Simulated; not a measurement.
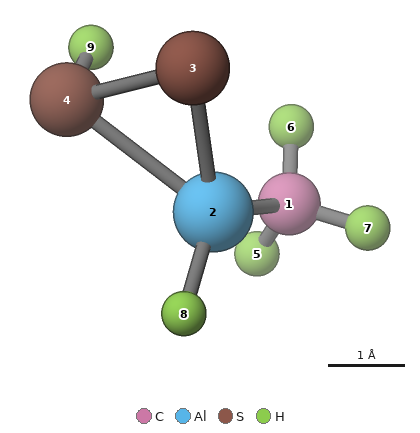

**Figure 1.** The structure as given in the input (ball-and-stick view, seen at a tilt; atoms are numbered from 1 in the order of the input). Sticks mark near contacts.

# Run report: CH5AlS2, molecular dynamics

System: CH5AlS2.
Method: RKS revPBE/6-31G*.

The geometry comes from this level: PBE0-D4/def2-TZVP. Figures and captions count atoms from 1; the log counts them from 0 in places.

**Input**
```yaml
crystal:
  periodic: [false, false, false]
  atoms:
    - {symbol: C, position_ang: [-0.281878, 0.779856, -1.094699]}
    - {symbol: Al, position_ang: [0.483468, -0.774109, -0.200744]}
    - {symbol: S, position_ang: [1.702559, -0.424012, 1.662638]}
    - {symbol: S, position_ang: [-0.263414, -0.952550, 2.107297]}
    - {symbol: H, position_ang: [-1.274051, 0.560472, -1.499997]}
    - {symbol: H, position_ang: [-0.366610, 1.641274, -0.427344]}
    - {symbol: H, position_ang: [0.347738, 1.081564, -1.938136]}
    - {symbol: H, position_ang: [0.577031, -2.227113, -0.817680]}
    - {symbol: H, position_ang: [-0.836344, 0.268318, 2.191568]}
basis:
  gaussian: {orbitals: "6-31G*"}
hamiltonian: {xc: {name: revPBE}}
md: {timestep: 0.5 fs, n_steps: 20, ensemble: nvt_nose_hoover, temperature: 700, initial_velocities: maxwell_boltzmann, seed: 491}
```

Machine: 2 threads of Intel Xeon @ 2.50GHz, 11 GiB of memory available, shared host.

Run as:
```bash
dft run in.yaml --threads 2 --pin off --events-out ev --progress --plain --max-ram 4352MiB
```

**The program's output**
```
Functional definition: revPBE
  name "revPBE"
  cite "Zhang & Yang, Phys. Rev. Lett. 80, 890 (1998) doi:10.1103/PhysRevLett.80.890"
  cite "Perdew, Burke & Ernzerhof, Phys. Rev. Lett. 77, 3865 (1996) doi:10.1103/PhysRevLett.77.3865"
  parameter kappa = 1.245
  parameter beta = 0.06672455060314922
  exchange = pbe_x(kappa = kappa, mu = beta*pi^2/3)
  correlation = pbe_c(beta = beta)
1019 factors; their error is unknown
mean field evaluation 1: about -29373.1867 eV, gradient 5.3e1 eV
mean field evaluation 2: about -29362.9178 eV, gradient 7.4e1 eV
mean field evaluation 4: about -29380.0704 eV, gradient 5.3e0 eV
mean field evaluation 8: about -29380.1068 eV, gradient 2.1e-1 eV
mean field evaluation 16: about -29380.1069 eV, gradient 7.7e-5 eV
mean field -29380.10694067 eV, -1079.6990155178 hartree, gradient 7.7e-5 eV, S^2 0.000000; 0 other end points of the search recorded, 0 dependent functions left out
the calculation of the forces begins
reference -29380.10699091 eV, -1079.6990173641 hartree; 28, 28 occupied and 54, 54 virtual orbitals, 1019 factors
md step     0: t =     0.00 fs  T =   700.0 K  F+E_penalty+E_count = -29380.10694067 eV  E_kin = 0.633374 eV  conserved = -29379.47356667 eV  (26 SCF iters)
these checks for a lower state are left out or cut short: starts, cluster_reference, orbital_swaps, neighbouring_geometries, increment
1019 factors; their error is unknown
mean field -29380.10606810 eV, -1079.6989834517 hartree, gradient 1.7e-5 eV, S^2 0.000000; 0 other end points of the search recorded, 0 dependent functions left out
[... from here on the field's lines of each further geometry are left out, up to the last ...]
md step     1: t =     0.50 fs  T =   699.1 K  F+E_penalty+E_count = -29380.10606810 eV  E_kin = 0.632537 eV  conserved = -29379.47353136 eV  (29 SCF iters)
md step     2: t =     1.00 fs  T =   682.1 K  F+E_penalty+E_count = -29380.09056261 eV  E_kin = 0.617218 eV  conserved = -29379.47334466 eV  (29 SCF iters)
md step     3: t =     1.50 fs  T =   652.1 K  F+E_penalty+E_count = -29380.06308797 eV  E_kin = 0.590008 eV  conserved = -29379.47308117 eV  (29 SCF iters)
md step     4: t =     2.00 fs  T =   613.2 K  F+E_penalty+E_count = -29380.02763353 eV  E_kin = 0.554832 eV  conserved = -29379.47280555 eV  (29 SCF iters)
md step     5: t =     2.50 fs  T =   570.2 K  F+E_penalty+E_count = -29379.98851502 eV  E_kin = 0.515969 eV  conserved = -29379.47255609 eV  (29 SCF iters)
md step     6: t =     3.00 fs  T =   527.6 K  F+E_penalty+E_count = -29379.94974174 eV  E_kin = 0.477415 eV  conserved = -29379.47234735 eV  (29 SCF iters)
md step     7: t =     3.50 fs  T =   489.1 K  F+E_penalty+E_count = -29379.91473761 eV  E_kin = 0.442591 eV  conserved = -29379.47218172 eV  (28 SCF iters)
md step     8: t =     4.00 fs  T =   457.8 K  F+E_penalty+E_count = -29379.88625413 eV  E_kin = 0.414249 eV  conserved = -29379.47206052 eV  (29 SCF iters)
md step     9: t =     4.50 fs  T =   435.9 K  F+E_penalty+E_count = -29379.86630600 eV  E_kin = 0.394396 eV  conserved = -29379.47199203 eV  (29 SCF iters)
md step    10: t =     5.00 fs  T =   424.6 K  F+E_penalty+E_count = -29379.85603080 eV  E_kin = 0.384156 eV  conserved = -29379.47198988 eV  (29 SCF iters)
md step    11: t =     5.50 fs  T =   423.9 K  F+E_penalty+E_count = -29379.85548129 eV  E_kin = 0.383567 eV  conserved = -29379.47206854 eV  (29 SCF iters)
md step    12: t =     6.00 fs  T =   432.6 K  F+E_penalty+E_count = -29379.86341938 eV  E_kin = 0.391386 eV  conserved = -29379.47223601 eV  (30 SCF iters)
md step    13: t =     6.50 fs  T =   447.6 K  F+E_penalty+E_count = -29379.87721820 eV  E_kin = 0.404989 eV  conserved = -29379.47248808 eV  (30 SCF iters)
md step    14: t =     7.00 fs  T =   464.7 K  F+E_penalty+E_count = -29379.89297968 eV  E_kin = 0.420505 eV  conserved = -29379.47279971 eV  (31 SCF iters)
md step    15: t =     7.50 fs  T =   478.8 K  F+E_penalty+E_count = -29379.90598046 eV  E_kin = 0.433262 eV  conserved = -29379.47311935 eV  (30 SCF iters)
md step    16: t =     8.00 fs  T =   484.8 K  F+E_penalty+E_count = -29379.91152092 eV  E_kin = 0.438638 eV  conserved = -29379.47336786 eV  (30 SCF iters)
md step    17: t =     8.50 fs  T =   478.9 K  F+E_penalty+E_count = -29379.90616343 eV  E_kin = 0.433287 eV  conserved = -29379.47345225 eV  (27 SCF iters)
md step    18: t =     9.00 fs  T =   460.3 K  F+E_penalty+E_count = -29379.88913562 eV  E_kin = 0.416509 eV  conserved = -29379.47329754 eV  (30 SCF iters)
md step    19: t =     9.50 fs  T =   432.4 K  F+E_penalty+E_count = -29379.86338326 eV  E_kin = 0.391254 eV  conserved = -29379.47289880 eV  (30 SCF iters)
the calculation of the forces begins
reference -29379.83555824 eV, -1079.6890423975 hartree; 28, 28 occupied and 54, 54 virtual orbitals, 1019 factors
1019 factors; their error is unknown
mean field evaluation 192: about -29379.8355 eV, gradient 7.0e-4 eV
mean field -29379.83550871 eV, -1079.6890405775 hartree, gradient 1.8e-5 eV, S^2 0.000000; 1 other end points of the search recorded, 0 dependent functions left out
the calculation of the forces begins
reference -29379.83555824 eV, -1079.6890423975 hartree; 28, 28 occupied and 54, 54 virtual orbitals, 1019 factors
md step    20: t =    10.00 fs  T =   402.3 K  F+E_penalty+E_count = -29379.83550871 eV  E_kin = 0.364011 eV  conserved = -29379.47236516 eV  (28 SCF iters)
```

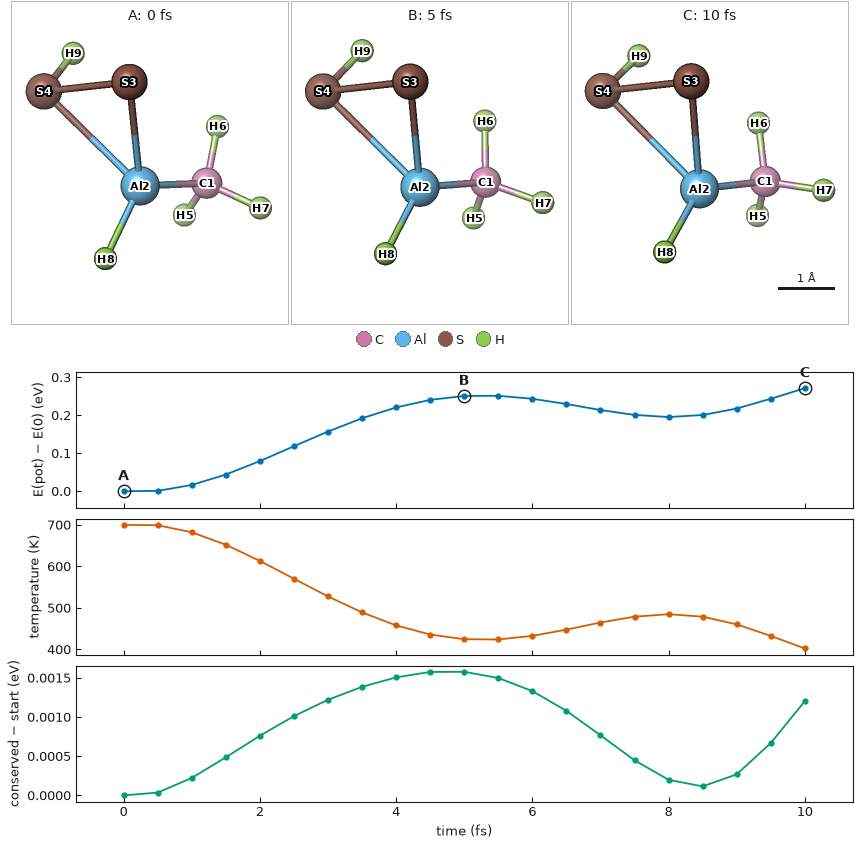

**Figure 2.** Frames of the molecular dynamics (ball-and-stick, seen at a tilt) above the curves, on which the letters mark them. The trajectory kept here has 21 frames over 10 fs. The temperature starts at 700 K, ranges from 402 to 700 K and averages 448 K over the second half. The potential energy ends 0.271 eV above its first value. The conserved quantity stays within 0.0016 eV. After an unweighted best fit of the last frame on the first, the root-mean-square displacement is 0.20 Å.

```
Total energy: -29379.83555824 eV, -1079.6890423975 hartree
Atom 0 at    -0.281197     0.780791    -1.052808 Å, force     0.166372    -0.017892    -0.679074 eV/Å
Atom 1 at     0.464056    -0.807348    -0.239622 Å, force     0.911085    -1.289046     0.258324 eV/Å
Atom 2 at     1.731243    -0.404764     1.655378 Å, force     0.144918     0.004925    -0.081982 eV/Å
Atom 3 at    -0.294621    -0.945246     2.117290 Å, force     0.783189    -1.794076    -0.086186 eV/Å
Atom 4 at    -1.204136     0.749900    -1.641843 Å, force    -0.305626    -0.187471     0.091684 eV/Å
Atom 5 at    -0.413970     1.391739    -0.167587 Å, force    -0.290486     0.827705     0.342099 eV/Å
Atom 6 at     0.460700     1.280891    -1.699724 Å, force     0.157418     0.038434     0.093780 eV/Å
Atom 7 at     0.906629    -2.340309    -0.645340 Å, force    -0.449326     0.480838    -0.142783 eV/Å
Atom 8 at    -0.709725     0.276374     2.117491 Å, force    -1.117543     1.936581     0.204138 eV/Å
Dipole moment:    -0.484849     0.323765    -0.131805 e Å
```

**Trajectory as extended XYZ (Å, eV, eV/Å), 11 of the 21 frames kept, from step=0 to step=20**
```
9
Properties=species:S:1:pos:R:3:forces:R:3 step=0 time_fs=0.0 energy=-29380.10694 temperature=700.0
C    -0.2819    0.7799   -1.0947   -0.0106  -0.0182   0.0375
Al    0.4835   -0.7741   -0.2007    0.0855  -0.1556  -0.2345
S     1.7026   -0.4240    1.6626    1.0259   0.1917   0.1028
S    -0.2634   -0.9526    2.1073   -0.6166  -0.5502   0.3386
H    -1.2741    0.5605   -1.5000   -0.3511  -0.0543  -0.1512
H    -0.3666    1.6413   -0.4273   -0.0452   0.3373   0.1896
H     0.3477    1.0816   -1.9381    0.2070   0.1226  -0.2915
H     0.5770   -2.2271   -0.8177    0.0164  -0.2635  -0.0893
H    -0.8363    0.2683    2.1916   -0.3112   0.3903   0.0980
9
Properties=species:S:1:pos:R:3:forces:R:3 step=2 time_fs=1.0 energy=-29380.09056 temperature=682.1
C    -0.2812    0.7780   -1.0894    0.1902   0.2541   0.1345
Al    0.4809   -0.7766   -0.2047    0.1533  -0.1466  -0.1089
S     1.7044   -0.4221    1.6619    0.9576   0.1297   0.0757
S    -0.2655   -0.9535    2.1080   -0.8729   0.4451   0.3339
H    -1.2554    0.5850   -1.5290   -0.6548  -0.1350  -0.1236
H    -0.3703    1.6139   -0.3748   -0.0144   0.1587  -0.1376
H     0.3503    1.0940   -1.9304    0.2639   0.1970  -0.0847
H     0.6145   -2.2282   -0.7921   -0.0012  -0.3826  -0.1646
H    -0.8251    0.3200    2.1789   -0.0217  -0.5206   0.0752
9
Properties=species:S:1:pos:R:3:forces:R:3 step=4 time_fs=2.0 energy=-29380.02763 temperature=613.2
C    -0.2805    0.7764   -1.0840    0.2028   0.5219   0.1273
Al    0.4784   -0.7792   -0.2087    0.2215  -0.1953  -0.0095
S     1.7066   -0.4202    1.6612    0.8799   0.0737   0.0526
S    -0.2678   -0.9543    2.1089   -0.9947   1.2005   0.2977
H    -1.2429    0.6083   -1.5591   -0.7066  -0.1565  -0.0005
H    -0.3741    1.5881   -0.3236    0.0111  -0.0364  -0.5071
H     0.3554    1.1083   -1.9235    0.2631   0.2259   0.1728
H     0.6519   -2.2328   -0.7681   -0.0215  -0.4354  -0.2120
H    -0.8142    0.3669    2.1669    0.1444  -1.1983   0.0787
9
Properties=species:S:1:pos:R:3:forces:R:3 step=6 time_fs=3.0 energy=-29379.94974 temperature=527.6
C    -0.2795    0.7752   -1.0786    0.0199   0.7064  -0.0321
Al    0.4760   -0.7819   -0.2127    0.2977  -0.3112   0.0615
S     1.7090   -0.4183    1.6604    0.7975   0.0282   0.0319
S    -0.2704   -0.9548    2.1098   -1.0040   1.6828   0.2426
H    -1.2370    0.6301   -1.5891   -0.5122  -0.1380   0.2257
H    -0.3779    1.5620   -0.2771    0.0226  -0.1597  -0.8218
H     0.3630    1.1248   -1.9149    0.2258   0.2171   0.4234
H     0.6892   -2.2416   -0.7462   -0.0510  -0.4102  -0.2303
H    -0.8020    0.4024    2.1557    0.2038  -1.6154   0.0991
9
Properties=species:S:1:pos:R:3:forces:R:3 step=8 time_fs=4.0 energy=-29379.88625 temperature=457.8
C    -0.2786    0.7745   -1.0731   -0.2633   0.7838  -0.3089
Al    0.4737   -0.7846   -0.2167    0.3869  -0.4862   0.1072
S     1.7117   -0.4163    1.6597    0.7148  -0.0037   0.0115
S    -0.2733   -0.9548    2.1108   -0.9381   1.9195   0.1811
H    -1.2360    0.6505   -1.6169   -0.1869  -0.1113   0.5009
H    -0.3814    1.5344   -0.2385    0.0158  -0.1720  -1.0115
H     0.3727    1.1433   -1.9023    0.1762   0.1853   0.6173
H     0.7259   -2.2543   -0.7264   -0.0939  -0.3127  -0.2244
H    -0.7879    0.4226    2.1454    0.1885  -1.8026   0.1269
9
Properties=species:S:1:pos:R:3:forces:R:3 step=10 time_fs=5.0 energy=-29379.85603 temperature=424.6
C    -0.2778    0.7745   -1.0679   -0.5271   0.7557  -0.6256
Al    0.4715   -0.7876   -0.2207    0.4887  -0.6965   0.1342
S     1.7145   -0.4144    1.6590    0.6337  -0.0211  -0.0096
S    -0.2764   -0.9542    2.1118   -0.8191   1.9296   0.1210
H    -1.2367    0.6700   -1.6400    0.1307  -0.0984   0.7443
H    -0.3848    1.5053   -0.2095   -0.0107  -0.0709  -1.0394
H     0.3841    1.1636   -1.8839    0.1355   0.1456   0.7225
H     0.7617   -2.2699   -0.7087   -0.1504  -0.1636  -0.2033
H    -0.7719    0.4257    2.1364    0.1186  -1.7804   0.1558
9
Properties=species:S:1:pos:R:3:forces:R:3 step=12 time_fs=6.0 energy=-29379.86342 temperature=432.6
C    -0.2775    0.7751   -1.0633   -0.6883   0.6309  -0.9125
Al    0.4695   -0.7908   -0.2246    0.5974  -0.9103   0.1511
S     1.7176   -0.4125    1.6583    0.5528  -0.0251  -0.0310
S    -0.2799   -0.9530    2.1129   -0.6465   1.6974   0.0664
H    -1.2363    0.6884   -1.6560    0.3443  -0.1052   0.8899
H    -0.3883    1.4755   -0.1903   -0.0565   0.1249  -0.8959
H     0.3969    1.1853   -1.8586    0.1178   0.1107   0.7269
H     0.7961   -2.2871   -0.6930   -0.2164   0.0089  -0.1771
H    -0.7549    0.4119    2.1288   -0.0045  -1.5323   0.1822
9
Properties=species:S:1:pos:R:3:forces:R:3 step=14 time_fs=7.0 energy=-29379.89298 temperature=464.7
C    -0.2777    0.7762   -1.0593   -0.7058   0.4307  -1.1179
Al    0.4678   -0.7943   -0.2284    0.7034  -1.0963   0.1658
S     1.7208   -0.4105    1.6576    0.4675  -0.0193  -0.0508
S    -0.2835   -0.9513    2.1140   -0.4002   1.1746   0.0185
H    -1.2326    0.7059   -1.6636    0.4074  -0.1268   0.8998
H    -0.3924    1.4469   -0.1796   -0.1187   0.3790  -0.6014
H     0.4108    1.2080   -1.8264    0.1270   0.0875   0.6373
H     0.8284   -2.3042   -0.6790   -0.2856   0.1774  -0.1538
H    -0.7380    0.3836    2.1230   -0.1951  -1.0067   0.2025
9
Properties=species:S:1:pos:R:3:forces:R:3 step=16 time_fs=8.0 energy=-29379.91152 temperature=484.8
C    -0.2785    0.7776   -1.0562   -0.5618   0.2032  -1.1873
Al    0.4662   -0.7982   -0.2322    0.7965  -1.2301   0.1852
S     1.7242   -0.4086    1.6569    0.3725  -0.0088  -0.0667
S    -0.2872   -0.9493    2.1151   -0.0570   0.3220  -0.0222
H    -1.2251    0.7221   -1.6626    0.3054  -0.1543   0.7592
H    -0.3976    1.4220   -0.1746   -0.1891   0.6321  -0.2198
H     0.4259    1.2316   -1.7881    0.1538   0.0753   0.4771
H     0.8580   -2.3196   -0.6665   -0.3512   0.3206  -0.1389
H    -0.7230    0.3458    2.1191   -0.4691  -0.1600   0.2135
9
Properties=species:S:1:pos:R:3:forces:R:3 step=18 time_fs=9.0 energy=-29379.88914 temperature=460.3
C    -0.2798    0.7792   -1.0541   -0.2577   0.0268  -1.0544
Al    0.4650   -0.8025   -0.2360    0.8677  -1.2965   0.2148
S     1.7277   -0.4067    1.6561    0.2644   0.0008  -0.0771
S    -0.2910   -0.9471    2.1162    0.3704  -0.7800  -0.0564
H    -1.2148    0.7368   -1.6545    0.0495  -0.1778   0.4755
H    -0.4046    1.4031   -0.1717   -0.2526   0.8056   0.1363
H     0.4425    1.2559   -1.7453    0.1746   0.0644   0.2829
H     0.8843   -2.3320   -0.6552   -0.4072   0.4243  -0.1350
H    -0.7125    0.3067    2.1173   -0.8091   0.9324   0.2133
9
Properties=species:S:1:pos:R:3:forces:R:3 step=20 time_fs=10.0 energy=-29379.83551 temperature=402.3
C    -0.2812    0.7808   -1.0528    0.1664  -0.0179  -0.6791
Al    0.4641   -0.8073   -0.2396    0.9111  -1.2890   0.2583
S     1.7312   -0.4048    1.6554    0.1449   0.0049  -0.0820
S    -0.2946   -0.9452    2.1173    0.7832  -1.7941  -0.0862
H    -1.2041    0.7499   -1.6418   -0.3056  -0.1875   0.0917
H    -0.4140    1.3917   -0.1676   -0.2905   0.8277   0.3421
H     0.4607    1.2809   -1.6997    0.1574   0.0384   0.0938
H     0.9066   -2.3403   -0.6453   -0.4493   0.4808  -0.1428
H    -0.7097    0.2764    2.1175   -1.1175   1.9366   0.2041
```

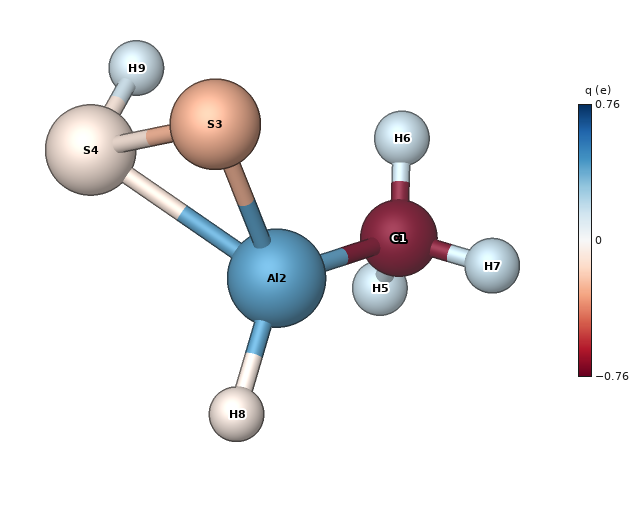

**Figure 3.** Mulliken charges, as the colour of each atom (ball-and-stick view, seen at a tilt; atoms are numbered from 1 in the order of the input). By element: C −0.73, Al +0.42, S −0.26 to −0.09 and H −0.07 to +0.19 e.

**Key numbers**

```json
{"quantity": "outcome", "value": "finished"}
{"quantity": "mean temperature over the second half", "value": "448 K"}
{"quantity": "trajectory", "value": "20 steps, 10 fs"}
{"quantity": "ensemble", "value": "nvt_nose_hoover"}
{"quantity": "temperature in the input", "value": "700 K"}
{"quantity": "time step", "value": "0.5 fs"}
{"quantity": "potential energy (last step)", "value": "−29379.8356 eV"}
{"quantity": "SCF solution under orbital rotations (last step)", "value": "stable"}
{"quantity": "largest force (length of the vector) (last step)", "value": "2.245 eV/Å"}
{"quantity": "dipole moment (last step)", "value": "2.87 D"}
{"quantity": "wall time", "value": "42 s (CPU time 80 s)"}
{"quantity": "peak memory", "value": "0.14 GiB"}
```

**Notes**

So short a trajectory is not equilibrated. The temperature stays far from the 700 K of the thermostat over the second half: the run isn't equilibrated.
